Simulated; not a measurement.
**Doping Te2Pd (P-3m1) with electrons and holes**

Aim: follow the density of states, λ and the resistivity of Te2Pd (P-3m1) as electrons are added or removed on a uniform background. The first relaxation steps of the session are not shown, so no cell shown is the starting entry, unless a step says so.

Method: DFT PBEsol, scalar-relativistic, plane waves, PAW; PAW set soft_1.

The experiments to compare with:

“Anomalous charge transport of superconducting CuxPdTe2 under high pressure” (2021, arxiv:2106.05613) reports for PdTe2, by four-point resistivity (pristine single crystal): in-plane resistivity at 300 K (in-plane) 44 μΩ cm.

For PdTe2 (sintered polycrystal), “Electronic transport properties of intermediately coupled superconductors: PdTe2 and Cu0.04PdTe2” (2017, arxiv:1704.07194) gives, by low-temperature specific heat: Sommerfeld coefficient γ (electronic specific heat coefficient per formula unit) 5.84 mJ/(mol K²).

## (1) The cell after earlier relaxation steps

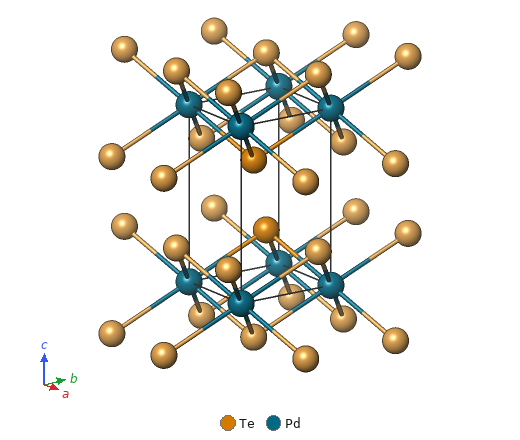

The starting structure, seen slightly off an axis (tellurium orange, palladium blue). Some periodic images of atoms are drawn too.

As a file:

```cif
data_structure
_symmetry_space_group_name_H-M 'P-3m1'
_symmetry_Int_Tables_number 164
_cell_length_a 4.0470
_cell_length_b 4.0470
_cell_length_c 5.0620
_cell_angle_alpha 90.000
_cell_angle_beta 90.000
_cell_angle_gamma 120.000
_cell_volume 71.80
loop_
_atom_site_label
_atom_site_type_symbol
_atom_site_symmetry_multiplicity
_atom_site_Wyckoff_symbol
_atom_site_fract_x
_atom_site_fract_y
_atom_site_fract_z
_atom_site_occupancy
Te1 Te 2 d 0.33333 0.66667 0.26559 1
Pd1 Pd 1 a 0.00000 0.00000 0.00000 1
```

## (2) Tight relaxation

Residual forces and stress shift phonon frequencies, so the cell is relaxed again, with tight thresholds and the mesh and smearing of this input. Earlier relaxation steps are not shown.

File input.yaml:

```yaml
crystal:
  lattice:
    - [4.046979675, 0.0, 0.0]
    - [-2.0234898375, 3.5047872072, 0.0]
    - [0.0, 0.0, 5.0620344814]
  atoms:
    - { symbol: Te, position: [0.3333333333, 0.6666666667, 0.2655858515] }
    - { symbol: Te, position: [0.6666666667, 0.3333333333, 0.7344141485] }
    - { symbol: Pd, position: [0.0, 0.0, 0.0] }
kpoints:
  mp_grid: { grid: [9, 9, 6] }
hamiltonian:
  xc: pbesol
  pseudopotentials: { kind: paw, paw: { folder: soft_1 }, xc_functional: pbe }
scf:
  occupations: { method: methfessel_paxton, width: 0.2 }
output:
  forces: true
  stress: true
  eigenvalues: true
relax:
  adjacent_minimum: "off"
  f_tol: 0.001
  max_steps: 60
  cell: { stress_tol: 0.01 }
```

Started as:

```console
$ dft run input.yaml --threads 4 --pin off --max-ram 12288MiB --backend cpu --events-out ev --progress --plain --runs-dir out
```

Numbers of over 12 decimals in the logs are rounded to 6 here.

What it wrote:

```text
[the first part of the log is left out]
  E_paw        = -12929.960321  (= ΣΔE_a)
  E_vpaw       = -1214.777765  (= ΣTr[D̂ρ^β])
  E_aug_tail   = 0.000380  (compensation charges beyond the density's cutoff)
  E_ewald      = -5763.605958
  E_core_change = 1.052148  (= ΣΔE_core)
  E_smearing   = 0.003917  (= −TS)
  E_closure    = -0.000000  (closes the sum)
  Σ components = -20711.010901   (vs F -20711.010901, Δ=0.00e0)
--- Forces (eV/Å), atoms counted from 1 ---
  atom   1  Te     0.00000000     0.00000000    -0.00073156
  atom   2  Te     0.00000000     0.00000000     0.00073156
  atom   3  Pd     0.00000000     0.00000000     0.00000000
  max |Σ_I F_I| component: 2.10e-30 eV/Å
--- Stress (GPa, compression-positive) ---
        0.002678      -0.000000      -0.000000
       -0.000000       0.002678       0.000000
       -0.000000       0.000000       0.003245
  P = ⅓ Tr σ = 0.0029 GPa (0.029 kbar)
--- Band table (eV; the first three rows and the last of 62) ---
  k-point 0: bands = ["-72.0833", "-37.8642", "-37.8642", "-37.7807", "-24.2545", "-24.2545", "-24.2491", "-24.2413", "-24.2250", "-24.2250", "-24.2140", "-24.2140", "-24.2130", "-24.2130", "-0.6398", "2.8646", "6.8378", "7.8867", "7.8867", "9.5873", "9.5873", "10.6740", "12.9163", "12.9163", "13.6216", "13.6216", "14.9585", "15.9107", "18.1313", "19.4108"]
  k-point 1: bands = ["-72.0833", "-37.8642", "-37.8642", "-37.7807", "-24.2532", "-24.2532", "-24.2488", "-24.2415", "-24.2278", "-24.2278", "-24.2135", "-24.2135", "-24.2121", "-24.2121", "-0.4961", "2.3988", "7.3975", "7.9162", "7.9162", "9.5771", "9.5771", "10.7094", "12.5750", "12.5750", "14.0435", "14.0435", "14.2895", "16.1572", "18.5653", "19.1484"]
  k-point 2: bands = ["-72.0833", "-37.8642", "-37.8642", "-37.7808", "-24.2497", "-24.2497", "-24.2483", "-24.2418", "-24.2332", "-24.2332", "-24.2135", "-24.2135", "-24.2101", "-24.2101", "-0.0719", "1.4899", "7.9774", "7.9774", "8.4712", "9.5596", "9.5596", "10.8528", "12.1763", "12.1763", "13.0017", "14.6465", "14.6465", "16.9394", "18.6759", "18.6759"]
  k-point 61: bands = ["-72.0832", "-37.8661", "-37.8661", "-37.7805", "-24.2497", "-24.2497", "-24.2469", "-24.2338", "-24.2330", "-24.2330", "-24.2126", "-24.2124", "-24.2124", "-24.2107", "1.6388", "1.6388", "7.2780", "7.2780", "8.4618", "9.0138", "9.3436", "9.3436", "9.8110", "10.4068", "10.4068", "15.6467", "15.6467", "20.1974", "20.3162", "20.3262"]
--- Relaxed structure (4 steps of the walk, 3 accepted, 1 SCFs on fresh bases) ---
  F+E_penalty+E_count = -20711.01090112 eV   max|allowed force component| = 7.316e-4 eV/Å   (the final SCF, on the basis selected at the relaxed cell)
  cell:  # Å, volume = 71.7748 Å³
    - [4.047198, 0.0, -1.1671288153634818e-19]
    - [-2.023599, 3.504976, 0]
    - [-1.4598655743342272e-19, 0, 5.059789]
  atoms:
    - { symbol: Te, position: [0.333333, 0.666667, 0.265628] }
    - { symbol: Te, position: [0.666667, 0.333333, 0.734372] }
    - { symbol: Pd, position: [0, 0, 0] }
```

Elapsed: 8.2 s, on 4 threads of Arm Neoverse V2, shared host; peak memory 0.44 GiB; 31 s of CPU time.

Little changed from the start: no atom moved by 0.005 Å and no cell edge by 0.1 %.

This step gave:

```
pressure          : 0.002867 GPa
volume per atom   : 23.92 Å³/atom
metallic on mesh  : yes
gap on the k-mesh : 0 eV
```

The largest force is now 7.3e-4 eV/Å and the largest stress component 0.0032 GPa, small enough for phonons.

## (3) Coupling and resistivity: q 3×3×2, k 6×6×4, scattering 12×12×8

Phonons, couplings and the Boltzmann equation in one run.

File input.yaml:

```yaml
crystal:
  lattice:
    - [4.0471979233, 0.0, 0.0]
    - [-2.0235989616, 3.5049762157, 0.0]
    - [0.0, 0.0, 5.0597890976]
  atoms:
    - { symbol: Te, position: [0.3333333333, 0.6666666667, 0.2656279497] }
    - { symbol: Te, position: [0.6666666667, 0.3333333333, 0.7343720503] }
    - { symbol: Pd, position: [0.0, 0.0, 0.0] }
kpoints:
  mp_grid: { grid: [6, 6, 4] }
hamiltonian:
  xc: pbesol
  pseudopotentials: { kind: paw, paw: { folder: soft_1 }, xc_functional: pbe }
scf:
  occupations: { method: methfessel_paxton, width: 0.2 }
output:
  eigenvalues: true
phonons:
  method: dfpt
  qmesh: [3, 3, 2]
  temperatures: { t_max: 1000, t_step: 50 }
  qpath:
    path:
      - [[0.0, 0.0, 0.0], [0.5, 0.0, 0.0], [0.33333333, 0.33333333, 0.0], [0.0, 0.0, 0.0], [0.0, 0.0, 0.5], [0.5, 0.0, 0.5], [0.33333333, 0.33333333, 0.5], [0.0, 0.0, 0.5]]
      - [[0.5, 0.0, 0.5], [0.5, 0.0, 0.0]]
      - [[0.33333333, 0.33333333, 0.5], [0.33333333, 0.33333333, 0.0]]
    npoints: 10
  electrical_resistivity:
    mesh: [12, 12, 8]
    temperatures: [20.0, 50.0, 77.0, 100.0, 150.0, 200.0, 300.0, 400.0, 600.0, 800.0]
```

What it wrote:

```text
Warning: phonons: the dynamical matrix that this run interpolates holds no multipole term above the dipole-dipole one, and a site of this crystal is no centre of inversion, so its interpolated transverse optical and acoustic branches and sound speeds can stay off near Gamma, and the density of states and the thermodynamics with them. What a run solves at a wave vector of phonons.qpoints, Gamma apart, where the deck admits one, is free of this, and under fd what a larger phonons.supercell samples
[...]
Crystal: 3 atoms, lattice volume = 71.775 Å³
Basis set: ecut = 420 eV, 1397 PW (Γ), exchange–correlation on 60×60×72 points (8 copies of the dense FFT grid, shifted against one another)
Bands: 30, of which v1, the nominal top of the filled ones, is band 25 counted from 1 (24 counted from 0)
Symmetry: 12 space group operations
k-points: 24 of 144
[...]
SCF iter   1: F=—  HF=-20715.263947 eV  |F-HF|=—  |Δ(HF+E_count)|=         —  Δρ=1.70e-1  dr2=3.27e1  ethr=3.10e-3  ⟨swp⟩=7.5  Hψ=3321  notcnv=0
[...]
SCF iter  12: F=-20710.995433 eV  HF=-20710.995433 eV  |F-HF|=0.00e0  |Δ(HF+E_count)|=  7.28e-12  S|Δr|=    0.00e0  Δρ=6.06e-8  dr2=3.14e-12  ethr=1.00e-12  ⟨swp⟩=9.7  Hψ=3921  notcnv=0
SCF 1 converged in 12 iterations: F = -20710.995433 eV  dr2 = 3.14e-12
[...]
iter 1 solved again at ethr=1.16e-7 eV; its pass at ethr=3.10e-3 eV (dr2=5.79e-5 eV) is discarded
SCF iter   1: F=—  HF=-20710.995438 eV  |F-HF|=—  |Δ(HF+E_count)|=         —  Δρ=8.99e-7  dr2=2.95e-10  ethr=1.16e-7  ⟨swp⟩=3.6  Hψ=5158  notcnv=0
eigensolver tolerance schedule: the retry pair's looser diagonalisation over-reported the residual by 196007.61 of it (diagonalisation noise at an unbounded share of the residual, at the tolerance the schedule requests for it); recorded, not acted on — ethr = c·dr2/N_el stays at c = 1.0e-1
[...]
SCF iter   2: F=—  HF=-20710.995433 eV  |F-HF|=—  |Δ(HF+E_count)|=   5.10e-6  S|Δr|=    0.00e0  Δρ=4.72e-7  dr2=7.95e-11  ethr=1.00e-12  ⟨swp⟩=4.0  Hψ=2166  notcnv=0
[...]
SCF iter   5: F=-20710.995433 eV  HF=-20710.995433 eV  |F-HF|=7.28e-12  |Δ(HF+E_count)|=  3.64e-12  S|Δr|=    0.00e0  Δρ=7.69e-8  dr2=2.54e-12  ethr=1.00e-12  ⟨swp⟩=4.5  Hψ=2091  notcnv=0
SCF 2 converged in 5 iterations: F = -20710.995433 eV  dr2 = 2.54e-12
phonons: the bands overlap, so this run is a metal and interpolates without the dipole-dipole term. If the crystal is really an insulator or semiconductor, its LO-TO splitting is missing
NSCF: frozen V_eff on 24 k-points
WARN: eigensolver did not converge (k=3): 1 band(s) unlocked after 20 sweeps at ethr=1.62e-12 eV (storage-precision floor; scheduled 1.00e-12 eV) (lowest unlocked band 29, counted from 0; max residual 5.53e-6 eV among the unlocked bands, 5.53e-6 eV over every band; other slots of this pass that fall short are told together in one closing line; warning suppressed until the next SCF loop or pass starts)
WARN: eigensolver did not converge in 3 slots of this pass, the one above among them; of largest residual over every band (k=8): 1 band(s) unlocked (lowest unlocked band 29, counted from 0; max residual 3.48e-5 eV among the unlocked bands, 3.48e-5 eV over every band); of lowest unlocked band (k=3): band 29
[...]
DFPT response loops at q = (0, 0, 0) (fractional): preconditioner auto → Kerker (q_TF=auto, 2.569 Å⁻¹) (partly filled bands, converged f_vac=0.006); β = 1.00, the filter's whole step (`scf.mixing.beta` (0.50) is not read by the response loops under this deck's `scf.mixing.preconditioner`; to damp them name `kerker` or `kerker_dos`, under which they read `scf.mixing.beta`, and type it under 1.00, their step now; both keys bind the ground state too); Broyden in place of MSR1
[...]
SCF iter   1: F=—  HF=-20715.263947 eV  |F-HF|=—  |Δ(HF+E_count)|=         —  Δρ=1.70e-1  dr2=3.27e1  ethr=3.10e-3  ⟨swp⟩=7.5  Hψ=3321  notcnv=0
[...]
SCF iter  12: F=-20710.995433 eV  HF=-20710.995433 eV  |F-HF|=7.28e-12  |Δ(HF+E_count)|=  7.28e-12  S|Δr|=    0.00e0  Δρ=6.10e-8  dr2=3.20e-12  ethr=1.00e-12  ⟨swp⟩=3.0  Hψ=1672  notcnv=0
SCF 3 converged in 12 iterations: F = -20710.995433 eV  dr2 = 3.20e-12
[...]
SCF converged after 12 iterations
Stability not checked: this state was not tested for a lower state beside it, because cold or Methfessel-Paxton smearing, or corrected tetrahedra, fill the levels in a way that the test cannot read (fill_not_monotonic; see scf.lower_state_search)
Free energy (F): -20710.995433 eV
[...]
Internal energy: -20710.997008 eV  (E = F + TS)
E sigma→0 (E₀):  -20710.995826 eV
Entropy (-TS):   0.001576 eV (0.525 meV/atom)
Fermi energy:    13.070542 eV
[...]
--- Band table (eV; the first three rows and the last of 24) ---
  k-point 0: bands = [... 21 lower, 10.6854, 12.9147, 12.9147, 13.6231, 13.6231, 14.9523, 15.9095, 18.1334, ... 1 higher]
  k-point 1: bands = [... 21 lower, 10.7697, 12.3530, 12.3530, 13.6555, 14.3587, 14.3587, 16.4916, 18.8844, ... 1 higher]
  k-point 2: bands = [... 21 lower, 11.1104, 12.0161, 12.0161, 12.1428, 14.9411, 14.9411, 17.6521, 18.4269, ... 1 higher]
  k-point 23: bands = [... 21 lower, 9.3528, 9.8256, 10.4159, 10.4159, 15.6459, 15.6459, 20.1968, 20.3172, ... 1 higher]
--- Phonons (Γ-DFPT): 4 representative perturbations + reference (Σ response iterations 18) ---
  ASR residual: 2.882e-5 → 0.000e0 eV/Å²; symmetrization residual: 2.284e-6 eV/Å²
  ASR residual per site (eV/Å²): 2.26e-5 2.26e-5 2.88e-5
  Γ frequencies (cm⁻¹): 0.00 0.00 0.00 64.71 64.71 130.26 170.29 186.33 186.33
--- Phonons (arbitrary-q DFPT): 6 irreducible q on the 3×3×2 mesh ---
  q = [0.0000, 0.0000, 0.0000] (star 1, of the zone-centre solve; hermiticity 4.76e-7, symmetrization 2.11e-10): -0.00 0.00 0.00 64.71 64.71 130.26 170.29 186.33 186.33
  q = [0.0000, 0.0000, -0.5000] (star 1, 4 solved perturbations in 142 linear systems a pass and spin channel, the states on 47 of 144 k-point pairs; hermiticity 3.96e-7, symmetrization 1.17e-9): 42.73 42.73 70.79 108.49 108.49 130.37 169.31 184.27 184.27
  q = [0.0000, 0.3333, 0.0000] (star 6, 6 solved perturbations on 84 of 144 k-point pairs; hermiticity 1.95e-7, symmetrization 1.95e-10): 59.91 60.04 91.91 102.29 109.90 129.54 163.18 177.99 181.50
[...]
sum rule: each row above includes the acoustic sum rule's correction from the zone centre's row sums; it moved no ω² by more than (0.27 cm⁻¹)²
  mesh force constants: q→R imaginary residual 0.00e0; ASR residual 2.882e-5 → 0.000e0 eV/Å²; symmetrization residual 5.329e-15 eV/Å²
  interpolated dispersion: 93 rows × 9 modes
  density of states and harmonic sums: on the 18×18×12 q-mesh, interpolated from the force constants of a 3×3×2 supercell (no non-analytic term)
  largest difference from the sums on the solved wave vectors: F 4.72e-2 eV, S 6.15e-5 and C_V 1.43e-5 eV/K
  zero-point energy: 0.065840 eV/cell   skipped modes (ω ≤ 0): 3   left out of the sums: 8.57e-5 of the cell's modes: C_V's classical limit lies that fraction below 3 k_B per atom; for a crystal, a wire or a layer, F and S can be off by more, and a phonons.interpolated_qmesh denser along its periods is the remedy for the sampling
--- Electrical resistivity: potentials and phonons of a 3×3×2 supercell ---
  scattering by harmonic phonons alone, with no dipole-dipole term; scattering by other electrons, impurities, surfaces and spin disorder is left out, and so is spin–orbit coupling
  the resistivity is that of a variational response, whose dependence on the energy is improved iteratively
  at the Fermi level of each mesh (of a tensor a third of its trace):
           mesh   spin    states/(eV spin)  plasma energy (eV)         λ      λ_tr    ħω_log (meV)
        12×12×8                     0.6880              5.7166    0.4459    0.4657          10.854
          6×6×4                     0.5770              5.0686    0.4082    0.4038          11.007
  resistivity on the deck's mesh, µΩ·cm:
     T (K)       trace/3  mesh converged            xx            yy            zz    lowest order   relaxation time
     20.00     8.5542e-2              no     8.5980e-2     8.5980e-2     8.4666e-2       1.3652e-1         9.0171e-2
     50.00      1.4093e0              no      1.3962e0      1.3962e0      1.4355e0        1.6526e0          1.3893e0
     77.00      3.1871e0              no      3.1417e0      3.1417e0      3.2778e0        3.4672e0          3.0981e0
    100.00      4.7087e0              no      4.6332e0      4.6332e0      4.8596e0        5.0170e0          4.5601e0
    150.00      7.8648e0              no      7.7267e0      7.7267e0      8.1412e0        8.2694e0          7.5970e0
    200.00      1.0879e1              no      1.0682e1      1.0682e1      1.1274e1        1.1414e1          1.0500e1
    300.00      1.6747e1              no      1.6435e1      1.6435e1      1.7370e1        1.7604e1          1.6151e1
    400.00      2.2542e1              no      2.2119e1      2.2119e1      2.3388e1        2.3778e1          2.1731e1
    600.00      3.3975e1              no      3.3331e1      3.3331e1      3.5264e1        3.6095e1          3.2726e1
    800.00      4.5239e1              no      4.4378e1      4.4378e1      4.6961e1        4.8299e1          4.3543e1
  mean free path at 20 K (of a tensor a third of its trace): 1964 nm by what each carries, 1529 by the Fermi surface alone
  Hall coefficient in a weak field at 20 K (a third of the trace): -2.743e-10 m³/C (how far it moves between the two finest meshes is not known); by each state's relaxation time: -2.867e-10 m³/C; by a constant relaxation time: -1.984e-10 m³/C
[...]
the resistivity times a path that all electrons share, by the Fermi surface of the deck's mesh alone (a third of the trace): 1.308e-15 Ω·m²
  not converged in the mesh (λ; λ_tr; the resistivity at 20 K by 48.70 %; the resistivity at 50 K by 81.60 %; the resistivity at 77 K by 84.54 %; the resistivity at 100 K by 79.42 %; the resistivity at 150 K by 74.34 %; the resistivity at 200 K by 71.02 %; the resistivity at 300 K by 64.60 %; the resistivity at 400 K by 62.13 %; the resistivity at 600 K by 58.78 %; the resistivity at 800 K by 57.29 %): between neighb [...]
  vibrations of 18 cells: unjudged by the run; compare a larger repeat
  the changes of the potential over all sites missed a rigid shift's by 0.00 % (the site terms' by 0.02 %)
  at the force constants' own smearing the fine mesh and the k-points of their solves give squared frequencies that differ by 36.7 % of the larger at the most, at (0, 0, 0)
```

Elapsed: 13 min, on 4 threads; peak memory 5.4 GiB.

Reading the cycles: dr2 is the Hartree energy of the density residual (eV), the measure of convergence; HF is the Harris–Foulkes estimate of the energy, which meets the free energy F at convergence.

This step gave:

```yaml
zero_point_energy: 0.06584 eV/cell
share_of_imaginary_modes_in_the_plain_interpolation_between_solved_wavevectors: 0
highest_frequency_solved_or_plainly_interpolated: 186.3 cm⁻¹
debye_temperature_second_moment: 236 K
resistivity_at_300_k: 16.75 μΩ cm, mean of the axes
coupling_constant_lambda: 0.4459
density_of_states_at_the_fermi_level: 0.688 states/eV a spin and cell
log_mean_phonon_energy_omega_log: 10.85 meV
transport_coupling_constant_lambda_tr: 0.4632, 0.4632, 0.4707 (xx, yy, zz)
drude_plasma_energy: 5.75, 5.75, 5.649 eV (xx, yy, zz)
resistivity_times_mean_free_path: 13.26, 13.26, 12.72 × 10⁻¹⁶ Ω m² (xx, yy, zz)
second_moment_phonon_energy_omega: 12.6 meV, from the broadened α²F curve
```

Solved on the 3×3×2 mesh alone; all other wavevectors are interpolated. The phonon branches at the labelled points (cm⁻¹):

```tsv
point	branch 1	branch 2	branch 3	branch 4	branch 5	branch 6	branch 7	branch 8	branch 9
Γ	0	0	0	65	65	130	170	186	186
M	77	81	95	102	106	133	159	179	180
K	79	83	83	96	96	134	163	178	178
Γ	0	0	0	65	65	130	170	186	186
A	43	43	71	108	108	130	169	184	184
L	59	65	70	98	115	135	164	177	183
H	73	101	101	108	108	128	169	180	180
A	43	43	71	108	108	130	169	184	184
jump to L	59	65	70	98	115	135	164	177	183
M	77	81	95	102	106	133	159	179	180
jump to H	73	101	101	108	108	128	169	180	180
K	79	83	83	96	96	134	163	178	178
```

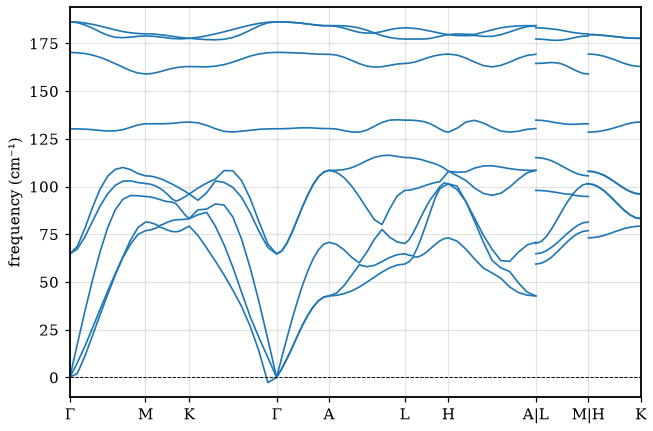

Phonon branches along the path.

The Eliashberg function α²F has structure finer than the step of the table below, so its rows give means over 1 meV, whole bins alone (the curve runs from 0.09 to 22.9 meV). Peaks (meV: height): α²F 11.2: 0.398, 12.3: 0.388, 13.4: 0.259, 16.6: 0.471, 20.5: 0.548, 21.8: 0.308, 22.5: 0.412; α²F tr 11.2: 0.429, 12.3: 0.407, 13.4: 0.284, 16.6: 0.541, 20.5: 0.599, 21.8: 0.334, 22.5: 0.446.

The Eliashberg function α²F by phonon energy; means over each step:

```tsv
phonon energy (meV)	α²F	α²F tr
1	1.4e-4	1.0e-4
2	0.00204	0.00177
3	0.00507	0.00476
4	0.0109	0.0111
5	0.0226	0.0228
6	0.0528	0.0540
7	0.0922	0.0920
8	0.152	0.150
9	0.169	0.170
10	0.232	0.236
11	0.347	0.365
12	0.333	0.352
13	0.260	0.287
14	0.148	0.152
15	0.00826	0.00823
16	0.0882	0.102
17	0.145	0.162
18	0.0186	0.0191
19	7.1e-4	6.2e-4
20	0.0628	0.0683
21	0.130	0.139
22	0.234	0.250
```

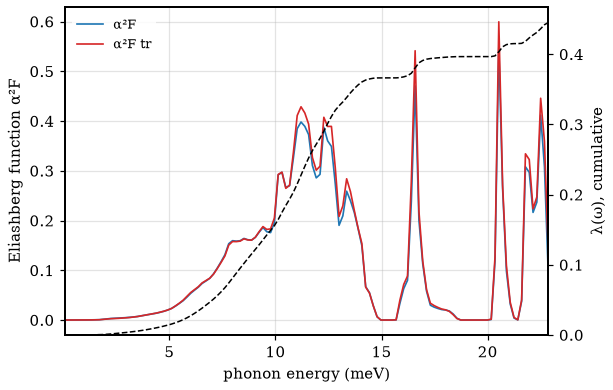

Eliashberg function α²F, plotted against phonon energy. The dashed line is the running λ.

Phonon-limited, linearised Boltzmann equation on a 12x12x8 mesh. Table of resistivity by temperature; values in μΩ cm:

```tsv
temperature (K)	along x	along z
20	0.0860	0.0847
50	1.40	1.44
77	3.14	3.28
100	4.63	4.86
150	7.73	8.14
200	10.7	11.3
300	16.4	17.4
400	22.1	23.4
600	33.3	35.3
800	44.4	47.0
```

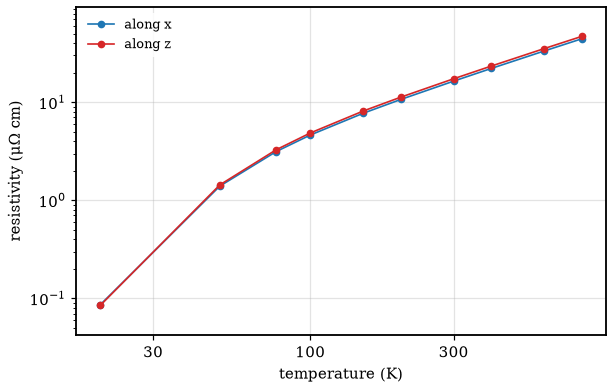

Resistivity against temperature.

Resistivity, by row:

```tsv
T (K)	ρ_xx (μΩ cm)	ρ_yy	ρ_zz	ρ by Ziman's lowest order, mean	ρ by relaxation times, mean	within 2 % of the coarser mesh
20	0.08598	0.08598	0.08467	0.1365	0.09017	no
50	1.396	1.396	1.436	1.653	1.389	no
77	3.142	3.142	3.278	3.467	3.098	no
100	4.633	4.633	4.86	5.017	4.56	no
150	7.727	7.727	8.141	8.269	7.597	no
200	10.68	10.68	11.27	11.41	10.5	no
300	16.43	16.43	17.37	17.6	16.15	no
400	22.12	22.12	23.39	23.78	21.73	no
600	33.33	33.33	35.26	36.09	32.73	no
800	44.38	44.38	46.96	48.3	43.54	no
```

[end of part 1 of 3]

[Logs are printed without paths, hosts, clocks, repeated set-up lines and the standing remarks that a program may print on its own settings, such as how far it seeks lower states.]

[Hosts, paths, dates, database ids (printed as entryN), source tags and the programs' standing remarks are cut or masked in the printed files.]
